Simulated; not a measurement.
# CrSe2: parallel and opposed starts

Wanted: the moments of CrSe2 and the energy of each order that was tried.

Calculated with an electronic-structure code; PBEsol with U = 3.5 eV on Cr d; plane-wave spin-polarised DFT, collinear, default PAW files, self-consistent single point.

## (1) Set-up

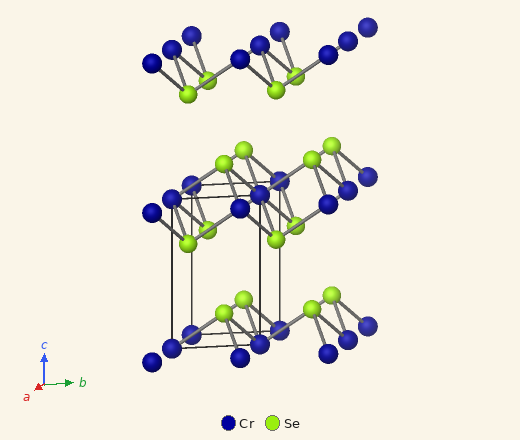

Start, viewed slightly off an axis; chromium blue, selenium green. 2×2×2 cells are drawn. Bonds to atoms that aren't drawn are left out. Some periodic images of atoms are drawn too.

## (2) Order 1, typed as ferro +

The density is converged from the given moments; the state reached depends on that start.

All moments start parallel, the simplest order.

input.yaml

```yaml
crystal:
  lattice:
    - [3.5280658036, 0.0, 0.0]
    - [-1.7640329018, 3.0553946121, 0.0]
    - [0.0, 0.0, 5.7730268628]
  atoms:
    - { symbol: Cr, position: [0.0, 0.0, 0.0], spin: 3.0 }
    - { symbol: Se, position: [0.66666667, 0.33333333, 0.75285101] }
    - { symbol: Se, position: [0.33333333, 0.66666667, 0.24714899] }
magnetization:
  spin_polarized: true
kpoints:
  mp_grid: { grid: [8, 8, 4] }
hamiltonian:
  xc: pbesol
  hubbard: { sites: [{ species: Cr, l: d, u_eff: 3.5 }] }
scf:
  occupations: { method: fermi_dirac, width: 0.02 }
checkpoint:
  write: ground.run
  compress: false
  write_wavefunctions: false
  write_every: 100000
```

Launch:

```bash
$ dft run input.yaml --threads 4 --pin off --max-ram 8192MiB --backend cpu --events-out ev --progress --plain --runs-dir out
```

Numbers of over 12 decimals in the logs are rounded to 6 here.

Output:

```text
Cr: projections on atomic orbitals take those of the free atom [Ne] 3s2 3p6 3d5 4s1, of charge +0.00 (hamiltonian.pseudopotentials.projection_atoms); the dataset's partial waves leave at most 7.0e-7 of an orbital's norm unspanned inside its sphere
Se: projections on atomic orbitals take those of the free atom [Ar] 3d10 4s2 4p4, of charge +0.00 (hamiltonian.pseudopotentials.projection_atoms); the dataset's partial waves leave at most 2.3e-6 of an orbital's norm unspanned inside its sphere
Engine: dft, aarch64-unknown-linux-gnu
Pseudopotentials: kind: paw
Pseudopotential: Cr, paw, valence charge 14, recommended cutoff 420 eV (normal), Cr.paw
Pseudopotential: Se, paw, valence charge 16, recommended cutoff 420 eV (normal), Se.paw
Functional definition: PBEsol
  exchange = pbesol_x
  correlation = pbesol_c
Crystal: 3 atoms, lattice volume = 62.231 Å³
Basis set: ecut = 420 eV, 1213 PW (Γ)
Bands: 30, of which v1, the nominal top of the filled ones, is band 23 counted from 1 (22 counted from 0)
Symmetry: 12 space group operations
Space group: P-3m1 (ITA 164), of the structure as read, at distance tolerance 4.0e-5 Å
Magnetic group: BNS 164.85 (UNI 1315), of the structure as read, at distance tolerance 4.0e-5 Å
k-points: 35 of 256
Non-local potential: Cr, projectors of the file, l = 0: 3, l = 1: 2, l = 2: 3, l = 3: 1
Non-local potential: Se, projectors of the file, l = 0: 2, l = 1: 2, l = 2: 3, l = 3: 1
PAW form: soft (Blöchl's): semilocal exchange-correlation on the pseudo side does not see the compensation charge
PAW frozen core: Cr, regenerated for the run's functional, and the local potential with it (the file was generated under x = pbe(κ = 0.804, μ = 0.219515), c = pbe(β = 0.066725))
PAW frozen core: Se, regenerated for the run's functional, and the local potential with it (the file was generated under x = pbe(κ = 0.804, μ = 0.219515), c = pbe(β = 0.066725))
PAW one-centre angular grid: Cr, 590 points (default); XC on 64 Gauss nodes
PAW one-centre angular grid: Se, 590 points (default); XC on 64 Gauss nodes
Initial density: superposition of atomic densities (chi_scale 0.1, normalization cell, long waves kept (reshape's long-wave potential 0.06 eV rms))
Starting moments: Σ|m| = 3 μB on 1 of 3 sites
Initial wavefunctions: pseudopotential atomic-orbital guess
Functional: x = pbesol(κ = 0.804, μ = 0.123457), c = pbesol(β = 0.046)
SCF iter   1: F=—  HF=-14196.312272 eV  |F-HF|=—  |Δ(HF+E_count)|=         —  Δρ=3.00e-2 (↑3.00e-2 ↓2.49e-2)  dr2=2.12e0  dr2_m=2.09e-1  M=2.634 μB ∫|m|=3.826 μB  β_m=1.00  ethr=3.10e-3  ⟨swp⟩=5.5  Hψ=7807  notcnv=0
preconditioner: auto → Resta (q_TF=auto, 2.594 Å⁻¹)  ε∞=5.3  [insulator: Δε(μ)=0.106 eV  Ē_g=9.605 eV  σ=0.020 eV  W_gap=0.77  n_scr=22 (ndim 8)  ℏωp=20.0 eV  f_vac=0.020  D(μ)=0.46/eV (n_scr^D=2)  ε∞_Penn≈5.3]
spin=Collinear: Resta preconditioning applied to the charge; magnetization (m = ρ↑ − ρ↓) channel mixes plain (no charge-response kernel on spin).
SCF iter   2: F=—  HF=-14196.492226 eV  |F-HF|=—  |Δ(HF+E_count)|=   1.80e-1  Δρ=1.57e-2 (↑1.57e-2 ↓1.54e-2)  dr2=9.42e-1  dr2_m=9.29e-3  M=2.565 μB ∫|m|=4.097 μB  β_m=1.00  ethr=3.10e-3  ⟨swp⟩=2.0  Hψ=3026  notcnv=0  defer=131
preconditioner: auto → Kerker (q_TF=auto, 2.594 Å⁻¹)  [metal: Δε(μ)=0.019 eV  Ē_g=9.747 eV  σ=0.020 eV  W_gap=0.23  n_scr=22 (ndim 8)  ℏωp=20.0 eV  f_vac=0.020  D(μ)=1.80/eV (n_scr^D=10)]
spin=Collinear: Kerker preconditioning applied to the charge; magnetization (m = ρ↑ − ρ↓) channel mixes plain (no charge-response kernel on spin).
SCF iter   3: F=—  HF=-14196.325978 eV  |F-HF|=—  |Δ(HF+E_count)|=   1.66e-1  Δρ=5.59e-3 (↑4.55e-3 ↓5.59e-3)  dr2=3.78e-2  dr2_m=2.67e-3  M=2.532 μB ∫|m|=4.199 μB  β_m=1.00  ethr=2.05e-3  ⟨swp⟩=2.1  Hψ=2862  notcnv=0  defer=132
SCF iter   4: F=—  HF=-14196.372917 eV  |F-HF|=—  |Δ(HF+E_count)|=   4.69e-2  Δρ=2.68e-3 (↑2.65e-3 ↓2.68e-3)  dr2=1.23e-2  dr2_m=2.53e-4  M=2.537 μB ∫|m|=4.221 μB  β_m=1.00  ethr=8.22e-5  ⟨swp⟩=2.3  Hψ=3162  notcnv=0  defer=134
SCF iter   5: F=—  HF=-14196.408320 eV  |F-HF|=—  |Δ(HF+E_count)|=   3.54e-2  Δρ=8.58e-4 (↑8.58e-4 ↓8.35e-4)  dr2=1.65e-3  dr2_m=7.75e-5  M=2.549 μB ∫|m|=4.217 μB  β_m=0.30  ethr=2.68e-5  ⟨swp⟩=2.8  Hψ=4004  notcnv=0  defer=134
Mixer restart at iter 5: flushing history
spin-set hold released at iteration 5 (site moments contracting): the magnetisation degrees of freedom join the quasi-Newton model from the next iteration; the mixer history was flushed
SCF iter   6: F=—  HF=-14196.430794 eV  |F-HF|=—  |Δ(HF+E_count)|=   2.25e-2  Δρ=8.03e-4 (↑8.03e-4 ↓7.12e-4)  dr2=4.81e-4  dr2_m=2.07e-4  M=2.553 μB ∫|m|=4.198 μB  β_m=0.65  ethr=3.58e-6  ⟨swp⟩=2.0  Hψ=3780  notcnv=0  defer=134
SCF iter   7: F=—  HF=-14196.462050 eV  |F-HF|=—  |Δ(HF+E_count)|=   3.13e-2  Δρ=1.13e-3 (↑9.48e-4 ↓1.13e-3)  dr2=1.06e-3  dr2_m=3.36e-4  M=2.579 μB ∫|m|=4.131 μB  β_m=0.68  ethr=1.05e-6  ⟨swp⟩=2.2  Hψ=3968  notcnv=0  defer=133
SCF iter   8: F=—  HF=-14196.463295 eV  |F-HF|=—  |Δ(HF+E_count)|=   1.25e-3  Δρ=1.82e-3 (↑1.82e-3 ↓3.52e-4)  dr2=1.66e-3  dr2_m=6.55e-4  M=2.577 μB ∫|m|=4.098 μB  β_m=0.84  ethr=1.05e-6  ⟨swp⟩=2.0  Hψ=4181  notcnv=0  defer=134
SCF iter   9: F=—  HF=-14196.463876 eV  |F-HF|=—  |Δ(HF+E_count)|=   5.80e-4  Δρ=4.69e-4 (↑4.69e-4 ↓3.01e-4)  dr2=7.42e-5  dr2_m=7.62e-5  M=2.584 μB ∫|m|=4.078 μB  β_m=0.76  ethr=1.05e-6  ⟨swp⟩=2.0  Hψ=3868  notcnv=0  defer=134
SCF iter  10: F=—  HF=-14196.463838 eV  |F-HF|=—  |Δ(HF+E_count)|=   3.77e-5  Δρ=1.64e-4 (↑2.93e-5 ↓1.64e-4)  dr2=2.95e-5  dr2_m=4.54e-6  M=2.587 μB ∫|m|=4.063 μB  β_m=0.88  ethr=1.61e-7  ⟨swp⟩=2.0  Hψ=3590  notcnv=0  defer=134
SCF iter  11: F=—  HF=-14196.463848 eV  |F-HF|=—  |Δ(HF+E_count)|=   9.52e-6  Δρ=4.09e-5 (↑2.86e-5 ↓4.09e-5)  dr2=6.53e-6  dr2_m=5.65e-8  M=2.587 μB ∫|m|=4.058 μB  β_m=0.88  ethr=6.41e-8  ⟨swp⟩=2.3  Hψ=2877  notcnv=0  defer=134
SCF iter  12: F=—  HF=-14196.463847 eV  |F-HF|=—  |Δ(HF+E_count)|=   2.48e-7  Δρ=1.23e-5 (↑1.23e-5 ↓8.93e-6)  dr2=4.76e-7  dr2_m=4.46e-9  M=2.587 μB ∫|m|=4.056 μB  β_m=0.94  ethr=1.42e-8  ⟨swp⟩=1.5  Hψ=2147  notcnv=0  defer=134
SCF iter  13: F=—  HF=-14196.463847 eV  |F-HF|=—  |Δ(HF+E_count)|=   1.79e-8  Δρ=1.35e-5 (↑1.35e-5 ↓5.25e-6)  dr2=3.97e-7  dr2_m=1.18e-8  M=2.587 μB ∫|m|=4.056 μB  β_m=0.97  ethr=1.03e-9  ⟨swp⟩=2.0  Hψ=2482  notcnv=0  defer=134
SCF iter  14: F=-14196.463847 eV  HF=-14196.463847 eV  |F-HF|=1.75e-8  |Δ(HF+E_count)|=   3.42e-8  Δρ=3.22e-6 (↑3.22e-6 ↓1.17e-6)  dr2=2.54e-8  dr2_m=1.11e-9  M=2.587 μB ∫|m|=4.056 μB  ethr=2.17e-10  ⟨swp⟩=1.0  Hψ=4387  notcnv=0
SCF 1 converged in 14 iterations: F = -14196.463847 eV  dr2 = 2.54e-8
  greatest PAW one-centre occupation: 1.000 electrons in one spin orbital (limit 2), on the Cr atom at site 0 (counted from 0), in its partial waves of l = 0
SCF converged after 14 iterations
Magnetization: 2.5868 μB (24.2934 up, 21.7066 down)
Absolute magnetization: 4.0219 μB (∫|ρ↑−ρ↓|, with the PAW one-centre terms)
Spin contamination: 0.4639 ħ² per cell (⟨S²⟩ above its minimum at these occupations)
Per-site moments (μB) at R_I (Å): [(2.964437, 1.025860), (-0.254026, 1.025860), (-0.254026, 1.025860)]
Free energy (F): -14196.463847 eV
Harris-Foulkes:  -14196.463847 eV  (|F-HF|=1.75e-8)
Internal energy: -14196.462562 eV  (E = F + TS)
E sigma→0 (E₀):  -14196.463205 eV
Entropy (-TS):   -0.001285 eV (-0.428 meV/atom)
Fermi energy:    9.226473 eV
--- Per-component energies (eV) ---
  E_band       = -989.474833
  E_kinetic    = 578.966614
  E_local      = -6650.983777  (includes V_loc(G=0)·N_el)
  E_nonlocal   = -1100.404008
  E_hartree    = 3183.573319
  E_xc         = -344.097949
  E_vxc        = -372.156359  (∫ρ·V_xc dr)
  E_hubbard    = 2.062541  (on-site DFT+U / exact-exchange correction)
  E_vhub       = -4.385256  (the Hubbard potential's part of the band-sum identity)
  E_paw        = -4906.137761  (= ΣΔE_a)
  E_vpaw       = 192.350974  (= ΣTr[D̂ρ^β])
  E_aug_tail   = -0.000850  (compensation charges beyond the density's cutoff)
  E_ewald      = -4961.617592
  E_core_change = 2.176900  (= ΣΔE_core)
  E_smearing   = -0.001285  (= −TS)
  E_closure    = 0.000000  (closes the sum)
  Σ components = -14196.463847   (vs F -14196.463847, Δ=0.00e0)
Occupation matrices written to <dir>
```

The job ended after 3.1 s (4 threads of Arm Neoverse V2, shared host; peak memory 0.44 GiB; 9.8 s of CPU time).

In the SCF lines HF is the Harris–Foulkes energy and dr2 the Hartree energy of the density residual, in eV; the loop may stop once dr2 is under the threshold and the program's other checks hold. Hψ counts applications of the Hamiltonian.

Site moment by atom:

| atom | site moment (μB) |
| --- | --- |
| Cr1 | 2.96 |
| Se2 | -0.25 |
| Se3 | -0.25 |

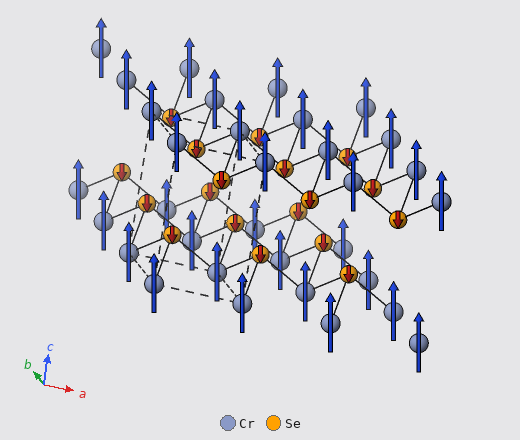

Site moment as arrows, the longest 2.96 μB. Up and down stand for the sign. Arrows give size and sign along the axis of quantisation, drawn up and down the page. Each arrow also spans its atom, so small moments look longer than they are. The two directions have two colours. Bonds to atoms that aren't drawn are left out. 3×3×1 cells are drawn. Some periodic images of atoms are drawn too.

The run ends ferromagnetic, with moments up to 2.96 μB.

## (3) Order 2, typed as antiferro q=(0,1/2,1/2) +−

Wavevectors q are in fractions of the reciprocal vectors of the first cell as typed.

Opposed moments come next.

To compare like with like, the orbital state of the lowest run so far is carried over.

This order needs a doubled cell of 6 atoms.

input.yaml

```yaml
crystal:
  lattice:
    - [3.5280658036, 0.0, 0.0]
    - [-3.5280658036, 6.1107892242, 0.0]
    - [-1.7640329018, 3.0553946121, 5.7730268628]
  atoms:
    - { symbol: Cr, position: [0.0, 0.0, 0.0], spin: 3.0 }
    - { symbol: Cr, position: [0.0, 0.5, 0.0], spin: -3.0 }
    - { symbol: Se, position: [0.66666667, 0.79024116, 0.75285101] }
    - { symbol: Se, position: [0.66666667, 0.29024116, 0.75285101] }
    - { symbol: Se, position: [0.33333333, 0.20975884, 0.24714899] }
    - { symbol: Se, position: [0.33333333, 0.70975884, 0.24714899] }
magnetization:
  spin_polarized: true
kpoints:
  mp_grid: { grid: [8, 4, 8] }
hamiltonian:
  xc: pbesol
  hubbard:
    occupation_matrices:
      a0_more:
        matrix:
          - [0.9652, 0.0, 0.0, 0.0, 0.0]
          - [0.0, 0.7134, 0.0, 0.0, -0.1677]
          - [0.0, 0.0, 0.7134, -0.1677, 0.0]
          - [0.0, 0.0, -0.1677, 0.852, 0.0]
          - [0.0, -0.1677, 0.0, 0.0, 0.852]
      a0_less:
        matrix:
          - [0.0671, 0.0, 0.0, 0.0, 0.0]
          - [0.0, 0.2101, 0.0, 0.0, 0.0985]
          - [0.0, 0.0, 0.2101, 0.0985, 0.0]
          - [0.0, 0.0, 0.0985, 0.1399, 0.0]
          - [0.0, 0.0985, 0.0, 0.0, 0.1399]
    sites:
      - { site: 0, l: d, u_eff: 3.5, starting_ns: [{ spin: up, occupation_matrix: a0_more }, { spin: down, occupation_matrix: a0_less }] }
      - { site: 1, l: d, u_eff: 3.5, starting_ns: [{ spin: up, occupation_matrix: a0_less }, { spin: down, occupation_matrix: a0_more }] }
scf:
  occupations: { method: fermi_dirac, width: 0.02 }
  lower_state_search: "off"
checkpoint:
  write: ground.run
  compress: false
  write_wavefunctions: false
  write_every: 100000
output:
  write_density: true
  write_potential: true
  elf: true
  volumetric_format: npy
```

Output:

```text
[...]
Crystal: 6 atoms, lattice volume = 124.462 Å³
Basis set: ecut = 420 eV, 2429 PW (Γ)
Bands: 59, of which v1, the nominal top of the filled ones, is band 46 counted from 1 (45 counted from 0)
Symmetry: 4 space group operations
[...]
k-points: 78 of 256
[...]
Starting moments: Σ|m| = 6 μB on 2 of 6 sites
Starting magnetic order: antiferromagnet; a translation exchanges its spin sublattices: spin-degenerate at every k-point
[...]
SCF iter   1: F=—  HF=-28393.018483 eV  |F-HF|=—  |Δ(HF+E_count)|=         —  Δρ=2.85e-2 (↑2.85e-2 ↓2.85e-2)  dr2=3.73e0  dr2_m=4.24e-1  M=0.000 μB ∫|m|=6.834 μB  β_m=1.00  ethr=3.10e-3  ⟨swp⟩=5.8  Hψ=15156  notcnv=0  defer=48
[...]
SCF iter  14: F=-28392.735761 eV  HF=-28392.735761 eV  |F-HF|=1.59e-9  |Δ(HF+E_count)|=   9.04e-8  Δρ=1.26e-6 (↑1.26e-6 ↓1.26e-6)  dr2=6.77e-9  dr2_m=7.28e-10  M=0.000 μB ∫|m|=7.111 μB  ethr=1.09e-10  ⟨swp⟩=7.8  Hψ=14872  notcnv=0
SCF 1 converged in 14 iterations: F = -28392.735761 eV  dr2 = 6.77e-9
[...]
SCF converged after 14 iterations
Magnetization: 0.0000 μB (46.0000 up, 46.0000 down)
Absolute magnetization: 7.1101 μB (∫|ρ↑−ρ↓|, with the PAW one-centre terms)
[...]
Per-site moments (μB) at R_I (Å): [(2.895807, 1.025860), (-2.895807, 1.025860), (0.043286, 1.025860), (-0.043286, 1.025860), (0.043286, 1.025860), (-0.043286, 1.025860)]
Free energy (F): -28392.735761 eV
[...]
Internal energy: -28392.731531 eV  (E = F + TS)
E sigma→0 (E₀):  -28392.733646 eV
Entropy (-TS):   -0.004230 eV (-0.705 meV/atom)
Fermi energy:    9.240247 eV
[...]
--- Specified on-site occupations, and those of the state reported ---
  electrons in the specified blocks: 9.7262 specified, 9.7171 found
  site 0 (l=d) ↑: largest change of an orbital's occupation 0.0416; electrons 4.0960 specified, 4.0551 found; spectral distance 0.0419
  site 1 (l=d) ↓: largest change of an orbital's occupation 0.0416; electrons 4.0960 specified, 4.0551 found; spectral distance 0.0419
[...]
--- Band table (eV; the first three rows and the last of 156) ---
  k-point 0 ↑: bands = [... 42 lower, 8.4479, 8.6011, 10.1902, 10.1971, 10.3056, 11.5364, 11.8453, 12.3604, ... 9 higher]
  k-point 1 ↑: bands = [... 42 lower, 8.4620, 8.5330, 9.9822, 10.1551, 10.1619, 11.5900, 11.8734, 12.3566, ... 9 higher]
  k-point 2 ↑: bands = [... 42 lower, 8.3359, 8.4803, 9.2698, 10.0743, 10.0811, 11.7126, 11.8760, 12.3384, ... 9 higher]
  k-point 77 ↓: bands = [... 42 lower, 7.6252, 7.6556, 8.1463, 8.2358, 9.0424, 10.9758, 11.7370, 12.9418, ... 9 higher]
Occupation matrices written to <dir>
```

The job ended after 13 s (4 threads; peak memory 1.1 GiB).

Site moment by atom:

| atom | site moment (μB) |
| --- | --- |
| Cr1 | 2.90 |
| Cr2 | -2.90 |
| Se3 | 0.04 |
| Se4 | -0.04 |
| Se5 | 0.04 |
| Se6 | -0.04 |

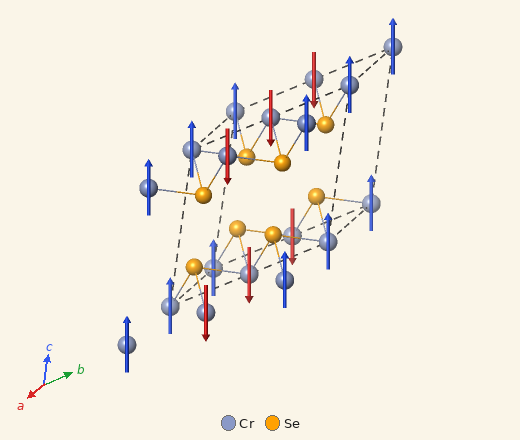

Site moment as arrows, the longest 2.90 μB. Up and down stand for the sign. Arrows give size and sign along the axis of quantisation, drawn up and down the page. The two directions have two colours. Bonds to atoms that aren't drawn are left out. 2×1×1 cells are drawn. Some periodic images of atoms are drawn too.

The run ends antiferromagnetic, with moments up to 2.90 μB, 32.0 meV an atom above the first run in free energy.

## (4) Start 3: antiferro q=(0,1/2,0) +−

A self-consistent run from these starting moments shows which magnetic state they lead to.

The shells start from the occupation matrices of the lowest run so far, in the hope that the orders share one orbital state.

The cell is doubled to 6 atoms to hold this order.

This run holds the same structure in another cell (c 6.766 → 5.773 Å, α 58.6 → 90.0°, β 105.1 → 90.0°).

input.yaml, the sections that differ from step 3:

```yaml
crystal:
  lattice:
    - [3.5280658036, 0.0, 0.0]
    - [-3.5280658036, 6.1107892242, 0.0]
    - [0.0, 0.0, 5.7730268628]
  atoms:
    - { symbol: Cr, position: [0.0, 0.0, 0.0], spin: 3.0 }
    - { symbol: Cr, position: [0.0, 0.5, 0.0], spin: -3.0 }
    - { symbol: Se, position: [0.66666667, 0.166666665, 0.75285101] }
    - { symbol: Se, position: [0.66666667, 0.666666665, 0.75285101] }
    - { symbol: Se, position: [0.33333333, 0.333333335, 0.24714899] }
    - { symbol: Se, position: [0.33333333, 0.833333335, 0.24714899] }
kpoints:
  mp_grid: { grid: [8, 4, 4] }
# magnetization, hamiltonian, scf, checkpoint: as in step 3
# output: removed
```

Output:

```text
[...]
Crystal: 6 atoms, lattice volume = 124.462 Å³
Basis set: ecut = 420 eV, 2457 PW (Γ)
Bands: 59, of which v1, the nominal top of the filled ones, is band 46 counted from 1 (45 counted from 0)
Symmetry: 4 space group operations
[...]
k-points: 46 of 128
[...]
Starting moments: Σ|m| = 6 μB on 2 of 6 sites
[...]
Free energy (F): -28392.741731 eV
[...]
Internal energy: -28392.735521 eV  (E = F + TS)
E sigma→0 (E₀):  -28392.738626 eV
Entropy (-TS):   -0.006210 eV (-1.035 meV/atom)
Fermi energy:    9.317299 eV
[...]
--- Specified on-site occupations, and those of the state reported ---
  electrons in the specified blocks: 9.7262 specified, 9.7153 found
[...]
Occupation matrices written to <dir>
[key lines of the parts left out:]
SCF converged after 14 iterations
Magnetization: 0.0000 μB (46.0000 up, 46.0000 down)
```

Elapsed: 7.2 s, on 4 threads; peak memory 0.85 GiB.

Site moment by atom:

| atom | site moment (μB) |
| --- | --- |
| Cr1 | 2.90 |
| Cr2 | -2.90 |
| Se3 | -0.06 |
| Se4 | 0.06 |
| Se5 | 0.06 |
| Se6 | -0.06 |

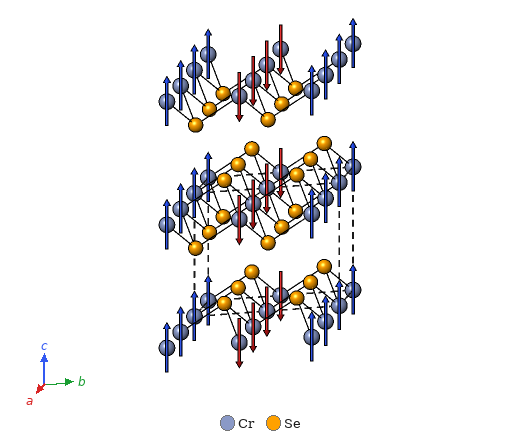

Site moment as arrows, the longest 2.90 μB. Up and down stand for the sign. Arrows give size and sign along the axis of quantisation, drawn up and down the page. The two directions have two colours. Bonds to atoms that aren't drawn are left out. 3×1×2 cells are drawn. Some periodic images of atoms are drawn too.

The run ends antiferromagnetic, with moments up to 2.90 μB, 31.0 meV an atom above the first run in free energy.

## (5) Order 4, typed as antiferro q=(0,0,1/2) +−

To compare like with like, the orbital state of the lowest run so far is carried over.

This order needs a doubled cell of 6 atoms.

This run holds the same structure in another cell (b 7.056 → 3.528 Å, c 5.773 → 11.546 Å).

input.yaml, the sections that differ from step 4:

```yaml
crystal:
  lattice:
    - [3.5280658036, 0.0, 0.0]
    - [-1.7640329018, 3.0553946121, 0.0]
    - [0.0, 0.0, 11.5460537256]
  atoms:
    - { symbol: Cr, position: [0.0, 0.0, 0.0], spin: 3.0 }
    - { symbol: Cr, position: [0.0, 0.0, 0.5], spin: -3.0 }
    - { symbol: Se, position: [0.66666667, 0.33333333, 0.376425505] }
    - { symbol: Se, position: [0.66666667, 0.33333333, 0.876425505] }
    - { symbol: Se, position: [0.33333333, 0.66666667, 0.123574495] }
    - { symbol: Se, position: [0.33333333, 0.66666667, 0.623574495] }
kpoints:
  mp_grid: { grid: [8, 8, 2] }
# magnetization, hamiltonian, scf, checkpoint: as in step 4
```

Output:

```text
[...]
Crystal: 6 atoms, lattice volume = 124.462 Å³
Basis set: ecut = 420 eV, 2409 PW (Γ)
Bands: 59, of which v1, the nominal top of the filled ones, is band 46 counted from 1 (45 counted from 0)
Symmetry: 12 space group operations
[...]
k-points: 20 of 128
[...]
Starting moments: Σ|m| = 6 μB on 2 of 6 sites
[...]
Free energy (F): -28392.927802 eV
[...]
Internal energy: -28392.924740 eV  (E = F + TS)
E sigma→0 (E₀):  -28392.926271 eV
Entropy (-TS):   -0.003062 eV (-0.510 meV/atom)
Fermi energy:    9.324233 eV
[...]
--- Specified on-site occupations, and those of the state reported ---
  electrons in the specified blocks: 9.7262 specified, 9.7189 found
[...]
Occupation matrices written to <dir>
[key lines of the parts left out:]
SCF converged after 12 iterations
Magnetization: 0.0000 μB (46.0000 up, 46.0000 down)
```

Wall time 3.5 s (4 threads); peak memory 0.65 GiB.

The run ends antiferromagnetic, with moments up to 3.00 μB.

[end of part 1 of 2]

[Logs and program files are shortened in this print: banners, set-up blocks, solver, clock and traceback lines can be left out without a mark of their own.]

[Logs are printed without paths, hosts, clocks, repeated set-up lines and the standing remarks that a program may print on its own settings, such as how far it seeks lower states.]

[Hosts, paths, dates, database ids (printed as entryN), source tags and the programs' standing remarks are cut or masked in the printed files.]

[Where a cell is said to come from a database of computed structures, the database is the Materials Project.]
